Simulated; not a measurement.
## Al5HO8 (P6_3mc): relaxation for a chemical potential

A reference phase for chemical potentials: Al5HO8 (P6_3mc).

Program: an electronic-structure code. Level of theory: plane-wave PAW DFT, PBEsol; relaxation of a reference phase for chemical potentials; PAW set soft_1. Results are calculated unless marked as measured.

## 1. The starting structure

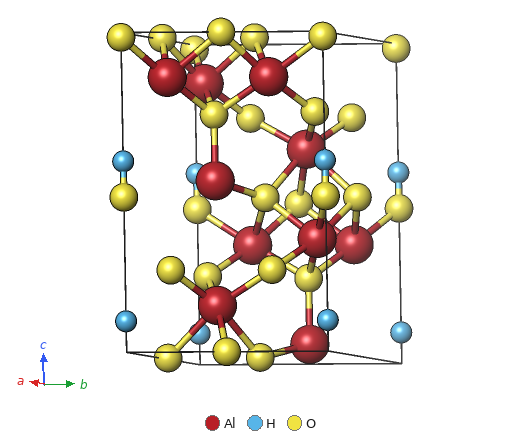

Start, viewed slightly off an axis; aluminium red, hydrogen blue, oxygen yellow. Bonds to atoms that aren't drawn are left out. Some periodic images of atoms are drawn too.

## 2. Reference phase

Lattice and positions are set free, within the symmetry that the program keeps.

pbesol/input.yaml

```yaml
crystal:
  lattice:
    - [5.5708079, 0.0, 0.0]
    - [-2.785404, 4.8244612, 0.0]
    - [0.0, 0.0, 8.7503067]
  atoms:
    - { symbol: Al, position: [0.16570442, 0.33140883, 0.36578083] }
    - { symbol: Al, position: [0.66859117, 0.83429558, 0.36578083] }
    - { symbol: Al, position: [0.16570442, 0.83429558, 0.36578083] }
    - { symbol: Al, position: [0.83429558, 0.66859117, 0.86578083] }
    - { symbol: Al, position: [0.33140883, 0.16570442, 0.86578083] }
    - { symbol: Al, position: [0.83429558, 0.16570442, 0.86578083] }
    - { symbol: Al, position: [0.66666667, 0.33333333, 0.15836617] }
    - { symbol: Al, position: [0.33333333, 0.66666667, 0.65836617] }
    - { symbol: Al, position: [0.33333333, 0.66666667, 0.04811315] }
    - { symbol: Al, position: [0.66666667, 0.33333333, 0.54811315] }
    - { symbol: H, position: [0.0, 0.0, 0.0971055] }
    - { symbol: H, position: [0.0, 0.0, 0.5971055] }
    - { symbol: O, position: [0.0, 0.0, 0.98505469] }
    - { symbol: O, position: [0.0, 0.0, 0.48505469] }
    - { symbol: O, position: [0.51444307, 0.02888614, 0.00108425] }
    - { symbol: O, position: [0.97111386, 0.48555693, 0.00108425] }
    - { symbol: O, position: [0.51444307, 0.48555693, 0.00108425] }
    - { symbol: O, position: [0.48555693, 0.97111386, 0.50108425] }
    - { symbol: O, position: [0.02888614, 0.51444307, 0.50108425] }
    - { symbol: O, position: [0.48555693, 0.51444307, 0.50108425] }
    - { symbol: O, position: [0.834048, 0.165952, 0.26265279] }
    - { symbol: O, position: [0.834048, 0.668096, 0.26265279] }
    - { symbol: O, position: [0.331904, 0.165952, 0.26265279] }
    - { symbol: O, position: [0.165952, 0.834048, 0.76265279] }
    - { symbol: O, position: [0.165952, 0.331904, 0.76265279] }
    - { symbol: O, position: [0.668096, 0.834048, 0.76265279] }
    - { symbol: O, position: [0.33333333, 0.66666667, 0.25487111] }
    - { symbol: O, position: [0.66666667, 0.33333333, 0.75487111] }
basis:
  ecutwfc: 420
  xc_grid: 2
hamiltonian:
  xc: pbesol
  pseudopotentials: { kind: paw, paw: { folder: soft_1 }, xc_functional: pbe }
kpoints:
  mp_grid: { grid: [6, 6, 3] }
scf:
  occupations: { method: fermi_dirac, width: 0.01 }
  max_iter: 150
output:
  forces: true
  stress: true
relax:
  f_tol: 0.01
  max_steps: 60
  cell: {}
checkpoint:
  write: "../pbesol.run"
  compress: false
  write_wavefunctions: false
  write_every: 100000
```

On the command line:

```console
dft run input.yaml --threads 4 --pin off --max-ram 6594MiB --backend cpu --events-out ev --progress --plain --runs-dir out
```

Numbers of over 12 decimals in the logs are rounded to 6 here.

The program printed:

```text
[... repeated set-up lines and file paths are left out, and long positions are rounded to six places ...]
Engine: dft, x86_64-unknown-linux-gnu
Pseudopotentials: kind: paw
Pseudopotential: Al, paw, valence charge 3, recommended cutoff 420 eV (normal), soft_1/Al.paw
Pseudopotential: H, paw, valence charge 1, recommended cutoff 420 eV (normal), soft_1/H.paw
Pseudopotential: O, paw, valence charge 6, recommended cutoff 420 eV (normal), soft_1/O.paw
Functional definition: PBEsol
  exchange = pbesol_x
  correlation = pbesol_c
Crystal: 28 atoms, lattice volume = 235.175 Å³
Basis set: ecut = 420 eV, 4661 PW (Γ), exchange–correlation on 80×80×120 points (8 copies of the dense FFT grid, shifted against one another)
Bands: 92, of which v1, the nominal top of the filled ones, is band 64 counted from 1 (63 counted from 0)
Symmetry: 12 space group operations
Space group: P63mc (ITA 186), of the structure as read, at distance tolerance 6.2e-5 Å
k-points: 14 of 108 (time reversal used)
Non-local potential: Al, projectors of the file, l = 0: 2, l = 1: 2, l = 2: 1
Non-local potential: H, projectors of the file, l = 0: 2, l = 1: 1
Non-local potential: O, projectors of the file, l = 0: 2, l = 1: 2, l = 2: 1
PAW form: soft (Blöchl's): semilocal exchange-correlation on the pseudo side does not see the compensation charge
PAW frozen core: Al, regenerated for the run's functional, and the local potential with it (the file was generated under x = pbe(κ = 0.804, μ = 0.219515), c = pbe(β = 0.066725))
PAW frozen core: O, regenerated for the run's functional, and the local potential with it (the file was generated under x = pbe(κ = 0.804, μ = 0.219515), c = pbe(β = 0.066725))
PAW one-centre angular grid: Al, 110 points (default); XC on 64 Gauss nodes
PAW one-centre angular grid: H, 110 points (default); XC on 64 Gauss nodes
PAW one-centre angular grid: O, 110 points (default); XC on 64 Gauss nodes
Initial density: superposition of atomic densities (chi_scale 0.1, normalization cell, long waves kept (reshape's long-wave potential 0.01 eV rms))
Initial wavefunctions: pseudopotential atomic-orbital guess
Functional: x = pbesol(κ = 0.804, μ = 0.123457), c = pbesol(β = 0.046)
SCF iter   1: F=—  HF=-14300.027620 eV  |F-HF|=—  |Δ(HF+E_count)|=         —  Δρ=1.24e-1  dr2=3.48e1  ethr=3.10e-3  ⟨swp⟩=6.7  Hψ=5812  notcnv=0  defer=138
preconditioner: auto → Resta (q_TF=auto, 2.465 Å⁻¹)  ε∞=3.2  [insulator: Δε(μ)=6.395 eV  Ē_g=18.303 eV  σ=0.010 eV  W_gap=1.00  n_scr=54 (ndim 8)  ℏωp=27.4 eV  f_vac=0.000  D(μ)=0.00/eV (n_scr^D=0)  ε∞_Penn≈3.2]
SCF iter   2: F=—  HF=-14290.589846 eV  |F-HF|=—  |Δ(HF+E_count)|=    9.44e0  Δρ=4.39e-2  dr2=2.39e0  ethr=3.10e-3  ⟨swp⟩=3.0  Hψ=2517  notcnv=0  defer=319
SCF iter   3: F=—  HF=-14290.091535 eV  |F-HF|=—  |Δ(HF+E_count)|=   4.98e-1  Δρ=2.15e-2  dr2=6.69e-1  ethr=1.87e-3  ⟨swp⟩=2.0  Hψ=1537  notcnv=0  defer=317
SCF iter   4: F=—  HF=-14289.988388 eV  |F-HF|=—  |Δ(HF+E_count)|=   1.03e-1  Δρ=3.54e-3  dr2=1.89e-2  ethr=5.23e-4  ⟨swp⟩=3.3  Hψ=1801  notcnv=0  defer=317
SCF iter   5: F=—  HF=-14289.986541 eV  |F-HF|=—  |Δ(HF+E_count)|=   1.85e-3  Δρ=1.11e-3  dr2=1.96e-3  ethr=1.48e-5  ⟨swp⟩=2.5  Hψ=2170  notcnv=0  defer=317
SCF iter   6: F=—  HF=-14289.987612 eV  |F-HF|=—  |Δ(HF+E_count)|=   1.07e-3  Δρ=2.59e-4  dr2=1.41e-4  ethr=1.53e-6  ⟨swp⟩=2.1  Hψ=1867  notcnv=0  defer=317
SCF iter   7: F=—  HF=-14289.987707 eV  |F-HF|=—  |Δ(HF+E_count)|=   9.52e-5  Δρ=1.55e-4  dr2=3.83e-5  ethr=1.10e-7  ⟨swp⟩=2.0  Hψ=1840  notcnv=0  defer=317
SCF iter   8: F=—  HF=-14289.987672 eV  |F-HF|=—  |Δ(HF+E_count)|=   3.54e-5  Δρ=2.99e-5  dr2=1.55e-6  ethr=2.99e-8  ⟨swp⟩=2.0  Hψ=1861  notcnv=0  defer=317
SCF iter   9: F=-14289.987672 eV  HF=-14289.987672 eV  |F-HF|=1.48e-8  |Δ(HF+E_count)|=   5.34e-7  Δρ=4.57e-6  dr2=4.11e-8  ethr=7.81e-11  ⟨swp⟩=3.0  Hψ=4640  notcnv=0
SCF 1 converged in 9 iterations: F = -14289.987672 eV  dr2 = 4.11e-8
  greatest PAW one-centre occupation: 0.859 electrons in one spin orbital (limit 2), on the O atom at site 13 (counted from 0), in its partial waves of l = 0
relax step   1: F+E_penalty+E_count = -14289.98767229 eV  Δ(F+E_penalty+E_count) = +0.000e0 eV  max|allowed force component| = 6.232e-1 eV/Å  Δτ_max = 0.0000 Å  P = +2.489 GPa  Ω = 235.175 Å³  (9 SCF iters, dr2 threshold 1.00e-7 eV, accepted)
[... the SCF cycles and remarks between the steps are left out from here to the last step ...]
relax step   2: F+E_penalty+E_count = -14290.00724968 eV  Δ(F+E_penalty+E_count) = -1.958e-2 eV  max|allowed force component| = 2.273e-1 eV/Å  Δτ_max = 0.0126 Å  P = +1.365 GPa  Ω = 235.979 Å³  energy of the carried Pulay correction = -2.688e-3 eV  (5 SCF iters, dr2 threshold 2.80e-6 eV, accepted)
relax step   3: F+E_penalty+E_count = -14290.01054748 eV  Δ(F+E_penalty+E_count) = -3.298e-3 eV  max|allowed force component| = 1.243e-2 eV/Å  Δτ_max = 0.0068 Å  P = -0.069 GPa  Ω = 237.268 Å³  energy of the carried Pulay correction = -6.978e-3 eV  (4 SCF iters, dr2 threshold 2.80e-6 eV, accepted)
relax step   4: F+E_penalty+E_count = -14290.01107353 eV  Δ(F+E_penalty+E_count) = -5.261e-4 eV  max|allowed force component| = 1.108e-2 eV/Å  Δτ_max = 0.0022 Å  P = -0.017 GPa  Ω = 237.167 Å³  energy of the carried Pulay correction = -6.644e-3 eV  (5 SCF iters, dr2 threshold 1.36e-7 eV, accepted)
relax step   5: F+E_penalty+E_count = -14290.01117306 eV  Δ(F+E_penalty+E_count) = -9.953e-5 eV  max|allowed force component| = 6.319e-3 eV/Å  Δτ_max = 0.0014 Å  P = +0.011 GPa  Ω = 237.150 Å³  energy of the carried Pulay correction = -6.585e-3 eV  (5 SCF iters, dr2 threshold 7.67e-9 eV, accepted)
relax step   6: F+E_penalty+E_count = -14290.01804099 eV  Δ(F+E_penalty+E_count) = -6.868e-3 eV  max|allowed force component| = 6.738e-3 eV/Å  Δτ_max = 0.0000 Å  P = +0.067 GPa  Ω = 237.150 Å³  stress off target by 8.23e-2 GPa  SCF on the basis re-selected at this cell (its energy is not comparable with the rows above)  (5 SCF iters)
relax step   7: F+E_penalty+E_count = -14290.01783271 eV  Δ(F+E_penalty+E_count) = +2.083e-4 eV  max|allowed force component| = 5.995e-4 eV/Å  Δτ_max = 0.0003 Å  P = +0.001 GPa  Ω = 237.221 Å³  energy of the carried Pulay correction = -2.373e-4 eV  (4 SCF iters, dr2 threshold 1.69e-8 eV, accepted)
iter 1 solved again at ethr=7.86e-8 eV; its pass at ethr=3.10e-3 eV (dr2=1.01e-4 eV) is discarded
SCF iter   1: F=—  HF=-14290.018066 eV  |F-HF|=—  |Δ(HF+E_count)|=         —  Δρ=1.39e-5  dr2=3.57e-8  ethr=7.86e-8  ⟨swp⟩=9.9  Hψ=11112  notcnv=0  defer=11
SCF iter   2: F=—  HF=-14290.018190 eV  |F-HF|=—  |Δ(HF+E_count)|=   1.24e-4  Δρ=6.96e-6  dr2=1.14e-8  ethr=2.79e-11  ⟨swp⟩=3.0  Hψ=2708  notcnv=0  defer=8
SCF iter   3: F=—  HF=-14290.018191 eV  |F-HF|=—  |Δ(HF+E_count)|=   2.52e-7  Δρ=3.26e-6  dr2=2.67e-9  ethr=8.90e-12  ⟨swp⟩=2.0  Hψ=1905  notcnv=0  defer=8
SCF iter   4: F=—  HF=-14290.018191 eV  |F-HF|=—  |Δ(HF+E_count)|=   6.51e-8  Δρ=7.66e-7  dr2=4.43e-10  ethr=2.09e-12  ⟨swp⟩=2.4  Hψ=2151  notcnv=0  defer=8
SCF iter   5: F=-14290.018191 eV  HF=-14290.018191 eV  |F-HF|=9.09e-12  |Δ(HF+E_count)|=   2.93e-9  Δρ=1.64e-7  dr2=3.45e-11  ethr=1.00e-12  ⟨swp⟩=4.0  Hψ=3752  notcnv=0
SCF 8 converged in 5 iterations: F = -14290.018191 eV  dr2 = 3.45e-11
relax step   8: F+E_penalty+E_count = -14290.01819060 eV  Δ(F+E_penalty+E_count) = -3.579e-4 eV  max|allowed force component| = 6.695e-4 eV/Å  Δτ_max = 0.0000 Å  P = +0.002 GPa  Ω = 237.221 Å³  stress off target by 2.50e-3 GPa  SCF on the basis re-selected at this cell (its energy is not comparable with the rows above)  (5 SCF iters)
basis re-selected at this cell: Δ(F+E_penalty+E_count) = -3.579e-4 eV, ΔP = +0.001 GPa vs the last step (what re-selecting the basis moved, of the pressure what is left beyond the Pulay correction that the steps carried, after the strain that the cell walked [...]
SCF converged after 5 iterations
Free energy (F): -14290.018191 eV
Harris-Foulkes:  -14290.018191 eV  (|F-HF|=9.09e-12)
Internal energy: -14290.018191 eV  (E = F + TS)
E sigma→0 (E₀):  -14290.018191 eV
Fermi energy:    9.761405 eV
--- Per-component energies (eV) ---
  E_band       = 41.096125
  E_kinetic    = 3030.595288
  E_local      = -5487.914745  (includes V_loc(G=0)·N_el)
  E_nonlocal   = 939.600400
  E_hartree    = 2050.884764
  E_xc         = -1547.557268
  E_vxc        = -1801.176008  (∫ρ·V_xc dr)
  E_paw        = -7090.311627  (= ΣΔE_a)
  E_vpaw       = -741.789127  (= ΣTr[D̂ρ^β])
  E_aug_tail   = 0.010751  (compensation charges beyond the density's cutoff)
  E_ewald      = -6186.081751
  E_core_change = 0.755997  (= ΣΔE_core)
  E_smearing   = -0.000000  (= −TS)
  E_closure    = 0.000000  (closes the sum)
  Σ components = -14290.018191   (vs F -14290.018191, Δ=0.00e0)
--- Forces (eV/Å), atoms counted from 1 ---
  atom   1  Al    -0.00000000     0.00035119     0.00015412
  atom   2  Al    -0.00030414    -0.00017559     0.00015412
  atom   3  Al     0.00030414    -0.00017559     0.00015412
  atom   4  Al     0.00000000    -0.00035119     0.00015412
  atom   5  Al     0.00030414     0.00017559     0.00015412
  atom   6  Al    -0.00030414     0.00017559     0.00015412
  atom   7  Al     0.00000000     0.00000000     0.00037142
  atom   8  Al     0.00000000    -0.00000000     0.00037142
  atom   9  Al    -0.00000000     0.00000000     0.00007776
  atom  10  Al     0.00000000    -0.00000000     0.00007776
  atom  11  H      0.00000000     0.00000000    -0.00067038
  atom  12  H      0.00000000    -0.00000000    -0.00067038
  atom  13  O     -0.00000000    -0.00000000     0.00037083
  atom  14  O     -0.00000000     0.00000000     0.00037083
  atom  15  O      0.00000000    -0.00005712     0.00036421
  atom  16  O      0.00004947     0.00002856     0.00036421
  atom  17  O     -0.00004947     0.00002856     0.00036421
  atom  18  O     -0.00000000     0.00005712     0.00036421
  atom  19  O     -0.00004947    -0.00002856     0.00036421
  atom  20  O      0.00004947    -0.00002856     0.00036421
  atom  21  O     -0.00032849     0.00018966    -0.00041949
  atom  22  O      0.00000000    -0.00037931    -0.00041949
  atom  23  O      0.00032849     0.00018966    -0.00041949
  atom  24  O      0.00032849    -0.00018966    -0.00041949
  atom  25  O     -0.00000000     0.00037931    -0.00041949
  atom  26  O     -0.00032849    -0.00018966    -0.00041949
  atom  27  O     -0.00000000     0.00000000    -0.00045866
  atom  28  O      0.00000000    -0.00000000    -0.00045866
  max |Σ_I F_I| component: 2.50e-5 eV/Å
--- Stress (GPa, compression-positive) ---
        0.002500       0.000000       0.000000
        0.000000       0.002500      -0.000000
        0.000000      -0.000000       0.001373
  P = ⅓ Tr σ = 0.0021 GPa (0.021 kbar)
--- Relaxed structure (6 steps of the walk, 6 accepted, 2 SCFs on fresh bases) ---
  F+E_penalty+E_count = -14290.01819060 eV   max|allowed force component| = 6.695e-4 eV/Å   (the final SCF, on the basis selected at the relaxed cell)
  cell:  # Å, volume = 237.2211 Å³
    - [5.593125, 2.8983158651857067e-8, 6.123214357086205e-19]
    - [-2.796562, 4.843788, -1.5130536555479302e-19]
    - [9.617995141552109e-19, 2.8086698184634484e-19, 8.756158]
  atoms:
    - { symbol: Al, position: [0.165744, 0.331488, 0.365805] }
    - { symbol: Al, position: [0.668512, 0.834256, 0.365805] }
    - { symbol: Al, position: [0.165744, 0.834256, 0.365805] }
    - { symbol: Al, position: [0.834256, 0.668512, 0.865805] }
    - { symbol: Al, position: [0.331488, 0.165744, 0.865805] }
    - { symbol: Al, position: [0.834256, 0.165744, 0.865805] }
    - { symbol: Al, position: [0.666667, 0.333333, 0.158561] }
    - { symbol: Al, position: [0.333333, 0.666667, 0.658561] }
    - { symbol: Al, position: [0.333333, 0.666667, 0.046147] }
    - { symbol: Al, position: [0.666667, 0.333333, 0.546147] }
    - { symbol: H, position: [1.9867325517713895e-19, 0, 0.099380] }
    - { symbol: H, position: [1.986732551771387e-19, 0, 0.599380] }
    - { symbol: O, position: [0, 0, 0.985669] }
    - { symbol: O, position: [0, 0, 0.485669] }
    - { symbol: O, position: [0.514928, 0.029856, 0.001127] }
    - { symbol: O, position: [0.970144, 0.485072, 0.001127] }
    - { symbol: O, position: [0.514928, 0.485072, 0.001127] }
    - { symbol: O, position: [0.485072, 0.970144, 0.501127] }
    - { symbol: O, position: [0.029856, 0.514928, 0.501127] }
    - { symbol: O, position: [0.485072, 0.514928, 0.501127] }
    - { symbol: O, position: [0.834186, 0.165814, 0.262509] }
    - { symbol: O, position: [0.834186, 0.668372, 0.262509] }
    - { symbol: O, position: [0.331628, 0.165814, 0.262509] }
    - { symbol: O, position: [0.165814, 0.834186, 0.762509] }
    - { symbol: O, position: [0.165814, 0.331628, 0.762509] }
    - { symbol: O, position: [0.668372, 0.834186, 0.762509] }
    - { symbol: O, position: [0.333333, 0.666667, 0.253986] }
    - { symbol: O, position: [0.666667, 0.333333, 0.753986] }
```

Wall time 32 s (4 threads of Intel Xeon Platinum 8488C (Sapphire Rapids), shared host); peak memory 0.88 GiB.

Step by step:

| step | energy less that of the first step (eV) | largest force component (eV/Å) | pressure (GPa) | volume (Å³) |
| --- | --- | --- | --- | --- |
| 1 | 0.0000 | 0.6232 | 2.49 | 235.17 |
| 2 | -0.0196 | 0.2273 | 1.37 | 235.98 |
| 3 | -0.0229 | 0.0124 | -0.07 | 237.27 |
| 4 | -0.0234 | 0.0111 | -0.02 | 237.17 |
| 5 | -0.0235 | 0.0063 | 0.01 | 237.15 |
| 6 | -0.0304 | 0.0067 | 0.07 | 237.15 |
| 7 | -0.0302 | 0.0006 | 0.00 | 237.22 |
| 8* | -0.0305 | 0.0007 | 0.00 | 237.22 |

Relaxation steps marked * repeat the geometry before them on a plane-wave basis chosen anew for their cell, so energy and pressure can jump there. The log counts 2 steps on a newly chosen plane-wave basis, not all of them marked here; energy and pressure can jump at such steps.

Forces are held to the 12 operations that the run works with; a distortion that breaks them can't arise in this run.

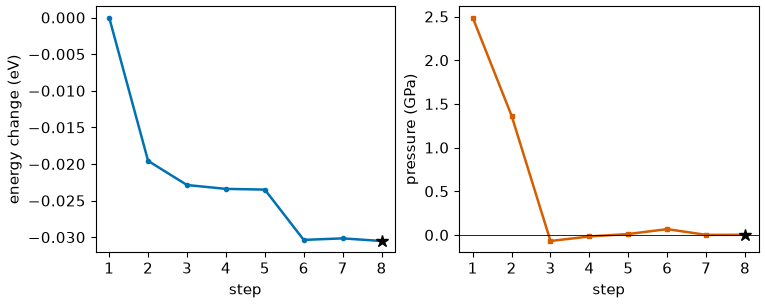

Energy and pressure along the relaxation. Stars mark steps on a basis chosen anew.

| conventional cell, symmetrised | before | after | change |
| --- | --- | --- | --- |
| a (Å) | 5.571 | 5.593 | +0.4 % |
| b (Å) | 5.571 | 5.593 | +0.4 % |
| c (Å) | 8.750 | 8.756 | +0.1 % |
| volume (Å³/atom) | 8.40 | 8.47 | +0.9 % |

The atoms that moved most (Å, as changes of fractional coordinates times the final cell):

| atom | dx | dy | dz | length |
| --- | --- | --- | --- | --- |
| H12 | 0.000 | 0.000 | 0.020 | 0.020 |
| H11 | 0.000 | 0.000 | 0.020 | 0.020 |
| Al9 | 0.000 | 0.000 | -0.017 | 0.017 |
| Al10 | 0.000 | 0.000 | -0.017 | 0.017 |
| O27 | 0.000 | 0.000 | -0.008 | 0.008 |
| O28 | 0.000 | 0.000 | -0.008 | 0.008 |
| O13 | 0.000 | 0.000 | 0.005 | 0.005 |
| O14 | 0.000 | 0.000 | 0.005 | 0.005 |

Final coordinates:

```xyz
28
Lattice="5.5931 0.0000 0.0000 -2.7966 4.8438 0.0000 0.0000 0.0000 8.7562" Properties=species:S:1:pos:R:3 pbc="T T T"
Al    0.0000    1.6057    3.2030
Al    1.4060    4.0410    3.2030
Al   -1.4060    4.0410    3.2030
Al    2.7966    3.2381    7.5811
Al    1.3905    0.8028    7.5811
Al    4.2026    0.8028    7.5811
Al    2.7966    1.6146    1.3884
Al    0.0000    3.2292    5.7665
Al    0.0000    3.2292    0.4041
Al    2.7966    1.6146    4.7822
H     0.0000    0.0000    0.8702
H     0.0000    0.0000    5.2483
O     0.0000    0.0000    8.6307
O     0.0000    0.0000    4.2526
O     2.7966    0.1446    0.0099
O     4.0696    2.3496    0.0099
O     1.5235    2.3496    0.0099
O     0.0000    4.6992    4.3879
O    -1.2730    2.4942    4.3879
O     1.2730    2.4942    4.3879
O     4.2020    0.8032    2.2986
O     2.7966    3.2375    2.2986
O     1.3911    0.8032    2.2986
O    -1.4054    4.0406    6.6766
O     0.0000    1.6063    6.6766
O     1.4054    4.0406    6.6766
O     0.0000    3.2292    2.2239
O     2.7966    1.6146    6.6020
```

This step gave:

```
energy per atom on the program's zero : -510.3578 eV
```

The relaxation ends with a largest force component of 6.7e-4 eV/Å and a pressure of 0.00 GPa.

## 3. Results

```
formation energy from Al (fcc), H (H2 molecule) and O (O2 molecule) : -2.878 eV/atom
volume per atom, start and end                                      : 8.40 and 8.47 Å³
cell vectors at the end, lengths                                    : 5.593, 5.593, 8.756 Å
```

**Reading.** The cell grew by 0.9 % in volume. From the first step to the last the energy fell by 0.031 eV, across changes of basis, and the largest move was 0.020 Å (H12 and 1 other atom alike). The energy per atom is on the program's own zero and has a meaning only in differences between runs alike.

[Logs are printed without paths, hosts, clocks, repeated set-up lines and the standing remarks that a program may print on its own settings, such as how far it seeks lower states.]

[Elemental Th, Pa, Ac and Ra were run at their measured lattice, without relaxation.]

[Hosts, paths, dates, database ids (printed as entryN), source tags and the programs' standing remarks are cut or masked in the printed files.]
